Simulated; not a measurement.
# ZnCdSe₂: electron bands

ZnCdSe₂ (space group R3m, No. 160), with a = 4.129 Å and c = 20.431 Å. These bands were taken from a PBEsol calculation by the program (a plane-wave cutoff of 420 eV and 12 × 12 × 12 k-points). Dots are the computed points. Zero is the top of the valence band.

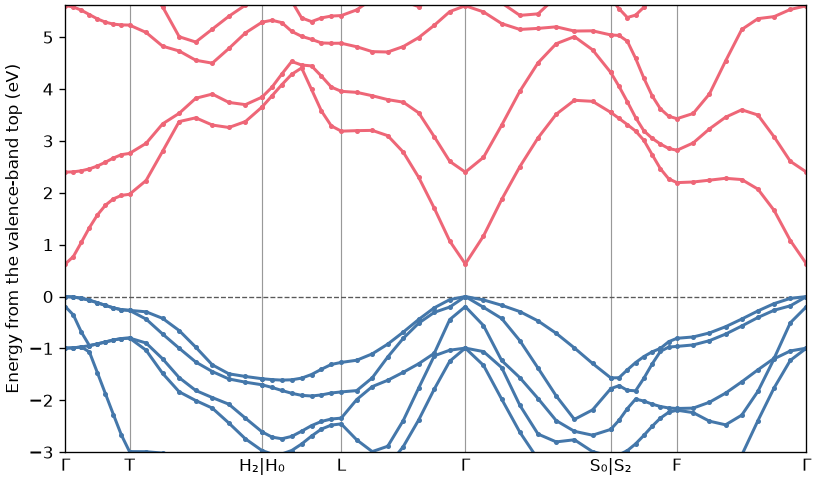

Both band edges lie at Γ on this path. The gap is 0.63 eV and direct on this path, to within 0.01 eV. Gaps from PBEsol tend to fall short of measured ones, often by a third or more. The run leaves out spin–orbit coupling, which splits some of these bands by up to a few tenths of an eV. Whether ZnCdSe₂ takes this structure at room conditions isn't tested here.

| point | highest filled (eV) | lowest empty (eV) | difference (eV) |
| --- | --- | --- | --- |
| Γ | 0.00 | 0.63 | 0.63 |
| T | −0.27 | 1.97 | 2.24 |
| H₂ | −1.58 | 3.65 | 5.24 |
| H₀ | −1.58 | 3.65 | 5.24 |
| L | −1.27 | 3.19 | 4.46 |
| S₀ | −1.57 | 3.55 | 5.12 |
| S₂ | −1.57 | 3.55 | 5.12 |
| F | −0.80 | 2.20 | 3.00 |

Wall times of the underlying runs (PBEsol, ZnCdSe2, 4 atoms, k-mesh 12×12×12, cutoff 420 eV), all on 2 threads of Intel Xeon Platinum 8259CL at 2.50GHz (Skylake/Cascade Lake), shared host:

| run | dense mesh | wall time |
| --- | --- | --- |
| cell relaxation | – | 1.8 min |
| SCF, dense-mesh levels and bands, from a saved state | 18×18×18 | 80 s |
